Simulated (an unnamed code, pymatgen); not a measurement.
# Lattice constants of CaMoO₄: measured and computed

Powellite (CaMoO₄), tetragonal, space group I4₁/a (No. 88), a = 5.224 Å and c = 11.428 Å, as measured (doi:10.2465/jmps.220901). The cell and the atoms were relaxed at zero pressure with four functionals in the unnamed code.

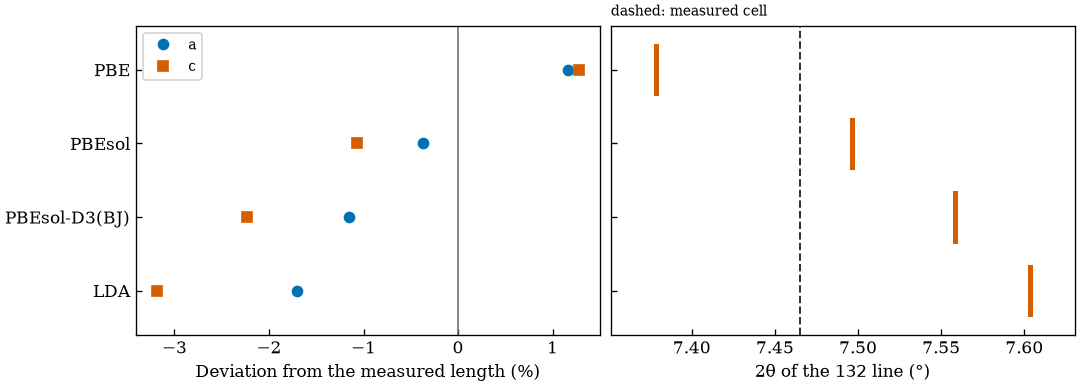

PBEsol comes closest to the measured volume (−1.8 %); LDA gives the smallest cell (−6.5 %) and PBE the largest (+3.6 %). LDA, PBEsol and PBE follow in their usual order: LDA binds most strongly, PBE least. The dispersion correction in PBEsol-D3(BJ) makes the cell's volume 2.7 % smaller than with PBEsol alone. In a powder pattern that matters: with X-rays of 0.2066 Å the (132) line stands at 7.46° for the measured cell and between 7.38° and 7.60° for the computed ones. The computed cells leave out thermal expansion and zero-point motion, which usually make a real cell slightly larger; it was measured at 298 K.

| functional | a (Å) | c (Å) | volume (%) |
| --- | --- | --- | --- |
| measured | 5.224 | 11.428 |  |
| LDA | 5.135 | 11.064 | −6.5 |
| PBEsol-D3(BJ) | 5.163 | 11.173 | −4.5 |
| PBEsol | 5.204 | 11.306 | −1.8 |
| PBE | 5.284 | 11.575 | +3.6 |

Wall times of the underlying runs (CaMoO4), all on 4 threads of Intel Xeon Platinum 8375C at 2.90GHz (Ice Lake), shared host:

| program | run | level | atoms | k-mesh | cutoff | wall time |
| --- | --- | --- | --- | --- | --- | --- |
| pymatgen | X-ray powder pattern | – | – | – | – | 1.4 s |
| unnamed code | cell relaxation | PBEsol | 12 | 7×7×7 | 420 eV | 37 s |
| unnamed code | cell relaxation | PBEsol-D3(BJ) | 12 | 7×7×7 | 420 eV | 34 s |
| unnamed code | cell relaxation | LDA | 12 | 7×7×7 | 420 eV | 35 s |
| unnamed code | cell relaxation | PBE | 12 | 7×7×7 | 420 eV | 36 s |
